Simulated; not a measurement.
# GeSe trilayer: density of states by element and shell

GeSe trilayer; a = 3.820 Å and b = 4.380 Å in the plane. Calculated with the PBEsol functional (a plane-wave cutoff of 420 eV and 8 × 6 × 1 k-points). The curves are smoothed (Gaussian, σ = 0.24 eV). Zero is the top of the valence band.

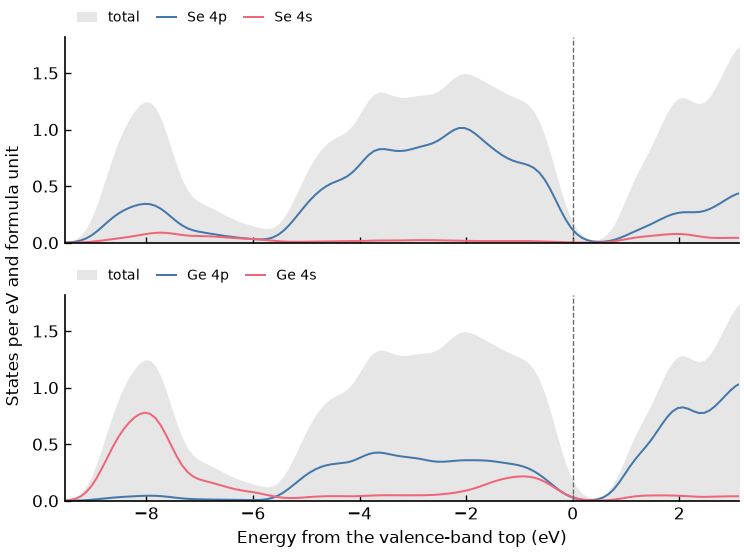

The uppermost 1 eV of the filled states is a mix of Se 4p (58 %), Ge 4p (21 %) and Ge 4s (18 %). A gap of 0.9 eV follows; the lowest empty states (up to 1.5 eV above the edge) are mostly Ge 4p (64 %) with Se 4p (20 %). On a band path, which meets the edges better than this mesh, the gap is 0.7 eV. The highest peak of filled states in the plot, at about −2.0 eV, is mainly Se 4p (69 %) with Ge 4p (23 %).

PBEsol as a rule gives too small a gap.

Cost of the run (SCF, states at listed k-points and DOS, PBEsol, GeSe, 12 atoms, k-mesh 8×6×1, cutoff 420 eV): 2.3 min of wall time on 4 threads of Intel Xeon at 2.50GHz (Skylake/Cascade Lake), shared host.
